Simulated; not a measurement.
# ZrO2 (P4_2/nmc): how G0W0 depends on its starting point

Aim: G0W0 for ZrO2 (P4_2/nmc) on several starting functionals, at one mesh, band count and screening cutoff.

Calculated with an electronic-structure code; G0W0 on several functionals, plane waves, PAW.

In doubt: masses and optical values from hybrid runs of this build are listed as unsure (steps 3, 4), which bears on the screening that GW takes from such a start.

## 1. Set-up

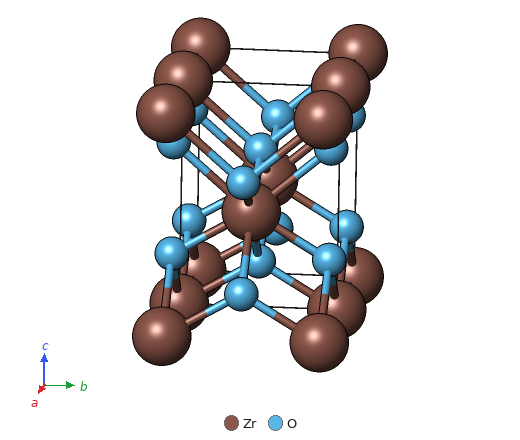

Start, viewed slightly off an axis; zirconium brown, oxygen blue. 2×1×1 cells are drawn. Some periodic images of atoms are drawn too.

The cell and positions come from the Crystallography Open Database and are kept as given unless a step says otherwise. This is not the form that ZrO2 usually takes at ambient conditions.

## 2. G0W0 on PBE

G0W0 replaces the xc potential by the self-energy, built once from these orbitals. Only a window of levels is corrected, while the sums run over the empty bands that the input names. This step takes hard PAW files.

This step: G0W0 on PBE, plane waves, PAW.

The input, input.yaml:

```yaml
crystal:
  lattice:
    - [3.5961, 0.0, 0.0]
    - [0.0, 3.5961, 0.0]
    - [0.0, 0.0, 5.177]
  atoms:
    - { symbol: Zr, position: [0.0, 0.0, 0.0] }
    - { symbol: Zr, position: [0.5, 0.5, 0.5] }
    - { symbol: O, position: [0.0, 0.5, 0.203] }
    - { symbol: O, position: [0.0, 0.5, 0.703] }
    - { symbol: O, position: [0.5, 0.0, 0.297] }
    - { symbol: O, position: [0.5, 0.0, 0.797] }
kpoints:
  mp_grid: { grid: [6, 6, 4] }
hamiltonian:
  xc: pbe
  pseudopotentials: { kind: paw, source: dft }
scf:
  occupations: { method: fixed }
gw:
  n_empty_bands: 398
  ecut_chi: 190.0
  qp_bands: [v2, c2]
  qp_kpoints: band_edges
  screening: { model: contour_deformation }
```

Started as:

```console
dft run input.yaml --threads 4 --pin off --max-ram 138240MiB --backend cuda --events-out ev --progress --plain --runs-dir out --devices 1 --max-vram 26GiB
```

Numbers of over 12 decimals in the logs are rounded to 6 here.

Log:

```text
GPUs: using 1 of 1 available (devices: 1).
Engine: dft, x86_64-unknown-linux-gnu
Pseudopotentials: kind: paw
Pseudopotential: Zr, paw, valence charge 12, recommended cutoff 420 eV (normal), Zr.paw
Pseudopotential: O, paw, valence charge 6, recommended cutoff 930 eV (normal), O.paw
Functional definition: PBE
  parameter kappa = 0.804
  parameter beta = 0.066725
  exchange = pbe_x(kappa = kappa, mu = beta*pi^2/3)
  correlation = pbe_c(beta = beta)
device memory: the entry about to start is reckoned to put 2.2 GiB on a device that reports 30.9 GiB free (of which the cap on the GPU budget leaves the run 26.0 GiB)
GPU FFT provider: cuFFT
GPU libraries: cuBLAS 13.8.2, cuFFT 12.4.0, cuSOLVER 12.3.4
Crystal: 6 atoms, lattice volume = 66.949 Å³
Basis set: ecut = 930 eV, 4265 PW (Γ)
Bands: 30, of which v1, the nominal top of the filled ones, is band 24 counted from 1 (23 counted from 0)
Symmetry: 16 space group operations
Space group: P42/nmc (ITA 137), of the structure as read, at distance tolerance 4.1e-5 Å
k-points: 30 of 144
Non-local potential: Zr, projectors of the file, l = 0: 3, l = 1: 3, l = 2: 3, l = 3: 2
Non-local potential: O, projectors of the file, l = 0: 2, l = 1: 2, l = 2: 1
PAW form: soft (Blöchl's): semilocal exchange-correlation on the pseudo side does not see the compensation charge
PAW one-centre angular grid: Zr, 590 points (default); XC on 64 Gauss nodes
PAW one-centre angular grid: O, 110 points (default); XC on 64 Gauss nodes
Initial density: superposition of atomic densities (chi_scale 0.1, normalization cell, long waves kept (reshape's long-wave potential 0.00 eV rms))
Initial wavefunctions: pseudopotential atomic-orbital guess
GPU buffer pool allocated for 96000 grid points (all kernels)
GPU transforms: local potential and band sums: pruned to the plane-wave sphere, on 40×40×54
Functional: x = pbe(κ = 0.804, μ = 0.219515), c = pbe(β = 0.066725)
SCF iter   1: F=—  HF=-10649.488817 eV  |F-HF|=—  |Δ(HF+E_count)|=         —  Δρ=6.13e-2  dr2=2.34e0  ethr=3.10e-3  ⟨swp⟩=4.2  Hψ=3456  notcnv=0  defer=82
preconditioner: auto → Resta (q_TF=auto, 2.581 Å⁻¹)  ε∞=4.2  [insulator: Δε(μ)=4.283 eV  Ē_g=16.951 eV  n_scr=20 (ndim 8)  ℏωp=30.1 eV  f_vac=0.000  ε∞_Penn≈4.2]
SCF iter   2: F=—  HF=-10649.118587 eV  |F-HF|=—  |Δ(HF+E_count)|=   3.70e-1  Δρ=3.50e-2  dr2=5.34e-1  ethr=3.10e-3  ⟨swp⟩=2.0  Hψ=1538  notcnv=0  defer=76
SCF iter   3: F=—  HF=-10649.099051 eV  |F-HF|=—  |Δ(HF+E_count)|=   1.95e-2  Δρ=1.50e-2  dr2=1.75e-1  ethr=1.11e-3  ⟨swp⟩=2.1  Hψ=1332  notcnv=0  defer=66
SCF iter   4: F=—  HF=-10649.096088 eV  |F-HF|=—  |Δ(HF+E_count)|=   2.96e-3  Δρ=3.66e-3  dr2=7.94e-3  ethr=3.65e-4  ⟨swp⟩=2.1  Hψ=1347  notcnv=0  defer=119
SCF iter   5: F=—  HF=-10649.101261 eV  |F-HF|=—  |Δ(HF+E_count)|=   5.17e-3  Δρ=8.81e-4  dr2=5.24e-4  ethr=1.65e-5  ⟨swp⟩=2.1  Hψ=1274  notcnv=0  defer=120
SCF iter   6: F=—  HF=-10649.101791 eV  |F-HF|=—  |Δ(HF+E_count)|=   5.30e-4  Δρ=1.93e-4  dr2=2.04e-5  ethr=1.09e-6  ⟨swp⟩=2.0  Hψ=1308  notcnv=0  defer=120
SCF iter   7: F=—  HF=-10649.101812 eV  |F-HF|=—  |Δ(HF+E_count)|=   2.10e-5  Δρ=3.69e-5  dr2=6.29e-7  ethr=4.26e-8  ⟨swp⟩=2.0  Hψ=1360  notcnv=0  defer=60
SCF iter   8: F=-10649.101812 eV  HF=-10649.101812 eV  |F-HF|=2.15e-8  |Δ(HF+E_count)|=   8.26e-7  Δρ=4.72e-6  dr2=8.39e-9  ethr=2.08e-10  ⟨swp⟩=9.0  Hψ=3446  notcnv=0
SCF 1 converged in 8 iterations: F = -10649.101812 eV  dr2 = 8.39e-9
  greatest PAW one-centre occupation: 0.959 electrons in one spin orbital (limit 2), on the Zr atom at site 1 (counted from 0), in its partial waves of l = 0
device memory: the entry about to start is reckoned to put 2.1 GiB (of the 2.4 GiB reckoned in all, the device holds 0.3 GiB already) on a device that reports 30.6 GiB free (of which the cap on the GPU budget leaves the run 25.7 GiB)
NSCF: frozen V_eff on 30 k-points, pencils in batches of 32, up to order 120
the band table was solved once the SCF had ended and its energy, with any forces and stress, was formed, with the checks that follow a solve (3646 applications of the Hamiltonian). They found nothing against the state; the energy, forces and stress were not computed again (output.eigenvalues in the input reference)
device memory: the entry about to start is reckoned to put 7.1 GiB on a device that reports 30.9 GiB free (of which the cap on the GPU budget leaves the run 26.0 GiB)
NSCF: frozen V_eff on 30 k-points
G₀W₀ screening: q 1/30
[... further progress lines ...]
SCF converged after 8 iterations
Free energy (F): -10649.101812 eV
Harris-Foulkes:  -10649.101812 eV  (|F-HF|=2.15e-8)
Internal energy: -10649.101812 eV  (E = F + TS)
E sigma→0 (E₀):  -10649.101812 eV
Fermi energy:    11.213042 eV
--- Per-component energies (eV) ---
  E_band       = -140.503928
  E_kinetic    = 1692.801631
  E_local      = -3269.211379  (includes V_loc(G=0)·N_el)
  E_nonlocal   = 973.179856
  E_hartree    = 787.262707
  E_xc         = -794.327125
  E_vxc        = -906.530940  (∫ρ·V_xc dr)
  E_paw        = -6391.937088  (= ΣΔE_a)
  E_vpaw       = -205.268076  (= ΣTr[D̂ρ^β])
  E_aug_tail   = -0.000009  (compensation charges beyond the density's cutoff)
  E_ewald      = -3646.870405
  E_smearing   = -0.000000  (= −TS)
  E_closure    = -0.000000  (closes the sum)
  Σ components = -10649.101812   (vs F -10649.101812, Δ=0.00e0)
--- Band table (eV; the first three rows and the last of 30) ---
  k-point 0: bands = [... 20 lower, 10.6840, 11.1094, 11.1094, 11.1114, 15.2399, 15.7640, 16.3501, 16.5007, ... 2 higher]
  k-point 1: bands = [... 20 lower, 10.4123, 10.4123, 11.1534, 11.1534, 15.3979, 15.9930, 16.2830, 16.4211, ... 2 higher]
  k-point 2: bands = [... 20 lower, 10.7283, 10.7283, 11.1967, 11.1967, 15.8114, 15.8114, 16.3824, 16.3824, ... 2 higher]
  k-point 29: bands = [... 20 lower, 9.8420, 9.8420, 11.1903, 11.1903, 16.4009, 16.4009, 16.8064, 16.8064, ... 2 higher]
--- G₀W₀: contour deformation, 6 samples at zero and on the imaginary axis and 1 off it, 144 q-points, 398 empty bands' worth ---
  eigenvalues of the whole cell's RPA ε∞ on this k-mesh (on a slab, of 1 + 4πα/V) = 4.9358, 5.4932, 5.4932; static W/v taken at q = 0 is 0.188752
  bands read: the sum over 422 bands ends inside a degenerate multiplet in 1 slot, whose members it reads at an even weight; the widest, k=0: bands 422 to 423 (counted from 1) at 1/2 each
  gw.qp_kpoints: band_edges: 25 of 30 stored k-points solved, in 1 pass; an edge of the gap read off the rows below is read off those points alone
    valence top: of the k-points left out ik 19 came nearest to being solved in a further pass, in band 23 (counted from 1, as in the quasiparticle table): it holds the edge there only if its correction is more favourable than any solved in that band by at least 0.526 eV; those differ by 0.089 eV
    conduction bottom: of the k-points left out ik 11 came nearest to being solved in a further pass, in band 26 (counted from 1, as in the quasiparticle table): it holds the edge there only if its correction is more favourable than any solved in that band by at least 0.468 eV; those differ by 0.175 eV
    ik  band        ε_KS         Σx   Σc(E_QP)       V_xc       Z   E_QP_lin       E_QP  E_QP is
     0    23     11.1094   -25.7288     4.2691   -20.7107  0.7544    10.3537    10.3605  root
     0    24     11.1114   -26.3263     4.3723   -21.2121  0.7552    10.3629    10.3695  root
     0    25     15.2399   -10.5880    -5.5204   -16.9397  0.8031    16.0785    16.0713  root
     0    26     15.7640   -11.0324    -5.1488   -16.9346  0.7957    16.5234    16.5174  root
     1    23     11.1534   -25.8118     4.2710   -20.7993  0.7543    10.4051    10.4118  root
     1    24     11.1534   -25.8118     4.2710   -20.7993  0.7543    10.4051    10.4118  root
     1    25     15.3979   -10.6125    -5.6091   -17.0705  0.8010    16.2546    16.2468  root
     1    26     15.9930   -11.3517    -5.2515   -17.3966  0.7917    16.7934    16.7864  root
     2    23     11.1967   -25.8896     4.2730   -20.8833  0.7540    10.4569    10.4634  root
     2    24     11.1967   -25.8896     4.2730   -20.8833  0.7540    10.4569    10.4634  root
     2    25     15.8114   -10.7085    -5.8442   -17.4467  0.7949    16.7149    16.7053  root
     2    26     15.8114   -10.7085    -5.8442   -17.4467  0.7949    16.7149    16.7053  root
     3    23     11.0411   -25.7504     4.2185   -20.7875  0.7563    10.2899    10.2966  root
     3    24     11.1675   -26.3772     4.3669   -21.2726  0.7555    10.4232    10.4298  root
     3    25     15.6782   -11.6091    -5.3684   -17.8319  0.7944    16.5405    16.5326  root
     3    26     15.9148   -11.3777    -5.1893   -17.3514  0.7929    16.7059    16.6992  root
     4    23     10.7116   -25.0548     4.1492   -20.1410  0.7545     9.9395     9.9470  root
     4    24     10.9741   -25.7118     4.2843   -20.6769  0.7541    10.2166    10.2236  root
     4    25     15.7137   -11.3222    -5.5059   -17.6936  0.7949    16.5876    16.5792  root
     4    26     16.0427   -11.5629    -5.2626   -17.6366  0.7910    16.8612    16.8538  root
     5    23     10.8097   -25.3496     4.2125   -20.3782  0.7538    10.0435    10.0508  root
     5    24     10.9752   -25.6620     4.2843   -20.6253  0.7536    10.2158    10.2228  root
     5    25     15.7779   -10.7208    -5.7754   -17.3802  0.7963    16.6711    16.6619  root
     5    26     16.0851   -11.3212    -5.7753   -18.0107  0.7891    17.0097    16.9994  root
[...]
28    23     11.0974   -26.0829     4.1905   -21.1666  0.7587    10.3655    10.3716  root
    28    24     11.0974   -26.0829     4.1905   -21.1666  0.7587    10.3655    10.3716  root
    28    25     16.3769   -11.5668    -5.7884   -18.2679  0.7833    17.3006    17.2896  root
    28    26     16.3769   -11.5668    -5.7884   -18.2679  0.7833    17.3006    17.2896  root
    29    23     11.1903   -26.1806     4.2067   -21.2588  0.7582    10.4694    10.4752  root
    29    24     11.1903   -26.1806     4.2067   -21.2588  0.7582    10.4694    10.4752  root
    29    25     16.4009   -11.4214    -5.9296   -18.2799  0.7830    17.3415    17.3299  root
    29    26     16.4009   -11.4214    -5.9296   -18.2799  0.7830    17.3415    17.3299  root
```

Elapsed: 85 s, on 1 × NVIDIA H100 80GB HBM3 (shared by 3 runs) with 4 threads of AMD EPYC 7R13 (Zen 3), shared host; peak memory 2.7 GiB; 2.7 min of CPU time.

Reading the cycles: dr2 is the Hartree energy of the density residual (eV), the measure of convergence; HF is the Harris–Foulkes estimate of the energy, which meets the free energy F at convergence.

This step gave:

| Quantity | Value |
| --- | --- |
| bands summed | 422 |
| RPA ε∞ on this mesh (eigenvalues) | 4.936, 5.493, 5.493 |
| plane waves in the screening matrix | 379 |
| q-points in the mesh | 144 |
| G0W0 gap on the mesh | 5.592 eV |
| k of the valence top | 0.1667, 0.1667, 0 |
| k of the conduction bottom | 0, 0, 0 |
| starting gap on the mesh | 4.027 eV |
| Z at the valence top | 0.7555 |
| Z at the conduction bottom | 0.8031 |
| least direct G0W0 gap on the computed points | 5.702 eV |

The gap on the mesh goes from 4.03 eV to 5.59 eV, a correction of +1.57 eV. Between the two edge states, bare exchange in place of the xc potential would open the gap by 11.45 eV, and correlation takes back 9.89 eV.

## 3. G0W0 on HSE06

One-shot GW remembers its start. Another functional's orbitals and levels show by how much.

This step: G0W0 on HSE06, plane waves, PAW.

Changes to input.yaml since step 2:

```diff
@@ -15,3 +15,3 @@
 hamiltonian:
-  xc: pbe
+  xc: hse06
   pseudopotentials: { kind: paw, source: dft }
```

Log:

```text
GPUs: using 1 of 1 available (devices: 1).
[...]
davidson cushion auto → on  (no smearing: the cushion is to keep the highest requested band from converging to the state above it; pin scf.eigensolver.cushion to override)
[...]
GPU FFT provider: cuFFT
GPU libraries: cuBLAS 13.8.2, cuFFT 12.4.0, cuSOLVER 12.3.4
Crystal: 6 atoms, lattice volume = 66.949 Å³
Basis set: ecut = 930 eV, 4265 PW (Γ)
Bands: 30, of which v1, the nominal top of the filled ones, is band 24 counted from 1 (23 counted from 0)
[... 1 set-up line as in the run before ...]
[...]
k-points: 30 of 144
[...]
GPU buffer pool allocated for 96000 grid points (all kernels)
[...]
SCF iter   1: F=—  HF=-10649.415040 eV  |F-HF|=—  |Δ(HF+E_count)|=         —  Δρ=6.08e-2  dr2=2.33e0  ethr=1.00e-1  ⟨swp⟩=3.6  Hψ=2641  notcnv=0
[...]
SCF iter   5: F=-10649.099826 eV  HF=-10649.099633 eV  |F-HF|=1.93e-4  |Δ(HF+E_count)|=   3.10e-3  Δρ=9.86e-4  dr2=3.32e-4  ethr=6.80e-7  ⟨swp⟩=3.9  Hψ=4769  notcnv=0
SCF 1 stopped early in 5 iterations: F = -10649.099826 eV  dr2 = 3.32e-4
[...]
GPU FFT provider: cuFFT
GPU libraries: cuBLAS 13.8.2, cuFFT 12.4.0, cuSOLVER 12.3.4
[...]
GPU buffer pool allocated for 96000 grid points (all kernels)
[...]
Free energy (F): -10653.422299 eV
Frozen-core exchange: fock
[...]
Internal energy: -10653.422299 eV  (E = F + TS)
E sigma→0 (E₀):  -10653.422299 eV
Fermi energy:    10.166975 eV
[...]
--- Band table (eV; the first three rows and the last of 30) ---
  k-point 0: bands = [... 20 lower, 9.6543, 10.0403, 10.0718, 10.0718, 15.8412, 16.3448, 16.9928]
  k-point 1: bands = [... 20 lower, 9.2841, 9.2841, 10.1194, 10.1194, 16.0167, 16.5987, 17.0059]
  k-point 2: bands = [... 20 lower, 9.6097, 9.6097, 10.1670, 10.1670, 16.4773, 16.4773, 17.0383]
  k-point 29: bands = [... 20 lower, 8.7155, 8.7155, 10.1597, 10.1597, 17.1113, 17.1113, 17.4858]
  guard bands above this table: 3 of the run's 30 bands. The solve was not asked for them (output.publish_guard_bands: true or output.eigenvalues: true publishes all)
[...]
0    23     10.0718   -25.7709     3.8755   -21.8035  0.7888     9.9798     9.9798  root
     0    24     10.0718   -25.7709     3.8755   -21.8035  0.7888     9.9798     9.9798  root
     0    25     15.8412   -10.1991    -5.1835   -15.8422  0.8320    16.3024    16.3009  root
     0    26     16.3448   -10.4361    -4.8309   -15.6824  0.8273    16.7614    16.7602  root
     1    23     10.1194   -25.8509     3.8777   -21.8867  0.7887    10.0329    10.0329  root
     1    24     10.1194   -25.8509     3.8777   -21.8867  0.7887    10.0329    10.0329  root
     1    25     16.0167   -10.2307    -5.2546   -15.9501  0.8302    16.4830    16.4814  root
     1    26     16.5987   -10.7568    -4.9202   -16.1169  0.8241    17.0400    17.0386  root
[...]
29    23     10.1597   -26.2627     3.8387   -22.3632  0.7914    10.0989    10.0989  root
    29    24     10.1597   -26.2627     3.8387   -22.3632  0.7914    10.0989    10.0989  root
    29    25     17.1113   -10.9760    -5.5239   -16.9955  0.8160    17.6091    17.6069  root
    29    26     17.1113   -10.9760    -5.5239   -16.9955  0.8160    17.6091    17.6069  root
```

It took 3.6 min on 1 × NVIDIA H100 80GB HBM3 (shared by 3 runs) with 4 threads; peak memory 3.7 GiB; 5.8 min of CPU time.

Numbers from this step:

| Property | Result |
| --- | --- |
| bands summed | 422 |
| RPA ε∞ on this mesh (eigenvalues) | 3.961, 4.297, 4.297 |
| plane waves in the screening matrix | 379 |
| q-points in the mesh | 144 |
| G0W0 gap on the mesh | 6.202 eV |
| k of the valence top | -0.5, -0.5, -0.5 |
| k of the conduction bottom | 0, 0, 0 |
| starting gap on the mesh | 5.674 eV |
| Z at the valence top | 0.7914 |
| Z at the conduction bottom | 0.8320 |
| least direct G0W0 gap on the computed points | 6.321 eV |

Against the run with 6×6×4 mesh, 398 empty bands, screening to 190 eV, hard PAW files on PBE, the gap moves by +0.61 eV, while the start moved by +1.65 eV.

## 4. G0W0 on PBE0

This step: G0W0 on PBE0, plane waves, PAW.

Changes to input.yaml since step 3:

```diff
@@ -15,3 +15,3 @@
 hamiltonian:
-  xc: hse06
+  xc: pbe0
   pseudopotentials: { kind: paw, source: dft }
```

Log:

```text
GPUs: using 1 of 1 available (devices: 1).
[...]
GPU FFT provider: cuFFT
GPU libraries: cuBLAS 13.8.2, cuFFT 12.4.0, cuSOLVER 12.3.4
Crystal: 6 atoms, lattice volume = 66.949 Å³
Basis set: ecut = 930 eV, 4265 PW (Γ)
Bands: 30, of which v1, the nominal top of the filled ones, is band 24 counted from 1 (23 counted from 0)
[... 1 set-up line as in the run before ...]
[...]
k-points: 30 of 144
[...]
1    25     16.3934   -10.2148    -5.1301   -15.5458  0.8390    16.5947    16.5944  root
     1    26     16.9812   -10.7391    -4.7952   -15.7031  0.8334    17.1502    17.1500  root
[...]
29    23      9.7812   -26.2746     3.7190   -22.7596  0.8012     9.9850     9.9853  root
    29    24      9.7812   -26.2746     3.7190   -22.7596  0.8012     9.9850     9.9853  root
    29    25     17.4997   -10.9599    -5.3833   -16.5781  0.8261    17.7351    17.7347  root
    29    26     17.4997   -10.9599    -5.3833   -16.5781  0.8261    17.7351    17.7347  root
[key lines of the parts left out:]
Free energy (F): -10653.238676 eV
Fermi energy:    9.783861 eV
```

Run time: 3.2 min. Hardware: 1 × NVIDIA H100 80GB HBM3 (shared by 3 runs) with 4 threads; peak memory 3.6 GiB.

Numbers from this step:

- bands summed: 422
- RPA ε∞ on this mesh (eigenvalues): 3.762, 4.062, 4.062
- plane waves in the screening matrix: 379
- G0W0 gap on the mesh: 6.426 eV
- k of the valence top: -0.5, -0.5, -0.5
- k of the conduction bottom: 0, 0, 0
- starting gap on the mesh: 6.431 eV
- least direct G0W0 gap on the computed points: 6.549 eV

Against the run with 6×6×4 mesh, 398 empty bands, screening to 190 eV, hard PAW files on HSE06, the gap moves by +0.22 eV, while the start moved by +0.76 eV.

## 5. Side by side

All on the 6×6×4 mesh with 398 empty bands and screening to 190 eV. Times are wall times on 1 × NVIDIA H100 80GB HBM3 (shared by 3 runs) with 4 threads of AMD EPYC 7R13 (Zen 3), shared host, good to a factor of about two.

| start | starting gap (eV) | shift (eV) | G0W0 gap (eV) | RPA ε∞ (harmonic mean) | Z (valence, conduction) | time |
| --- | --- | --- | --- | --- | --- | --- |
| PBE | 4.03 | +1.57 | 5.59 | 5.29 | 0.76, 0.80 | 85 s |
| HSE06 | 5.67 | +0.53 | 6.20 | 4.18 | 0.79, 0.83 | 3.6 min |
| PBE0 | 6.43 | −0.01 | 6.43 | 3.96 | 0.80, 0.84 | 3.2 min |

How the two edges are built up, in eV (the quasiparticle level is the starting level plus Σx plus Σc less Vxc):

| run | edge | start | Σx | Σc | Vxc | Z | QP |
| --- | --- | --- | --- | --- | --- | --- | --- |
| PBE | valence top | 11.21 | -26.44 | 4.37 | -21.34 | 0.76 | 10.48 |
| PBE | conduction bottom | 15.24 | -10.59 | -5.52 | -16.94 | 0.80 | 16.07 |
| HSE06 | valence top | 10.16 | -26.26 | 3.84 | -22.36 | 0.79 | 10.10 |
| HSE06 | conduction bottom | 15.84 | -10.20 | -5.18 | -15.84 | 0.83 | 16.30 |
| PBE0 | valence top | 9.78 | -26.27 | 3.72 | -22.76 | 0.80 | 9.99 |
| PBE0 | conduction bottom | 16.21 | -10.18 | -5.06 | -15.44 | 0.84 | 16.41 |

For a hybrid start, Vxc holds its share of exact exchange.

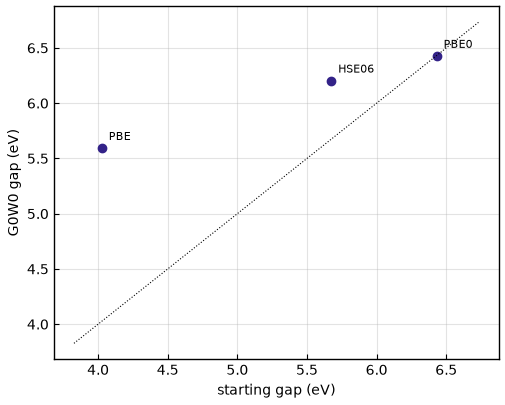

G0W0 gap against starting gap; on the dotted line the correction would vanish.

## 6. What came out

* G0W0@PBE: 5.59 eV (start 4.03 eV)
* G0W0@HSE06: 6.20 eV (start 5.67 eV)
* G0W0@PBE0: 6.43 eV (start 6.43 eV)
* known limits: not at the basis limit; no spin-orbit coupling

What this shows: The starting gaps span 2.40 eV and the G0W0 gaps 0.83 eV. Between PBE and PBE0, 0.83 eV of the 2.40 eV survives, 35 %. PBE0 screens less than PBE (ε∞ 3.96 against 5.29). Of the 0.83 eV by which its G0W0 gap is higher, the correlation part gives +1.11 eV, and exchange with the one-particle terms, which follow the orbitals, −0.27 eV. The smallest correction, −0.01 eV, is on PBE0, the start nearest to reproducing itself. Bands and cutoff are finite, so the gap is not at the basis limit. The miss can reach some tenths of an eV and take either sign; the mesh is an error of its own. The many-body steps are scalar-relativistic: spin-orbit coupling is not in them.

[Paths, hosts, dates, memory and timing lines, banners, echoed tables and standing remarks are left out of the program output.]

[Logs are printed without paths, hosts, clocks, repeated set-up lines and the standing remarks that a program may print on its own settings, such as how far it seeks lower states.]

[Runs of the session that timed out or met a known fault of the program may be left out.]

[Cells called generated may have been cut or substituted from an entry of the Crystallography Open Database or the Materials Project.]

[Hosts, paths, dates, database ids (printed as entryN), source tags and the programs' standing remarks are cut or masked in the printed files.]
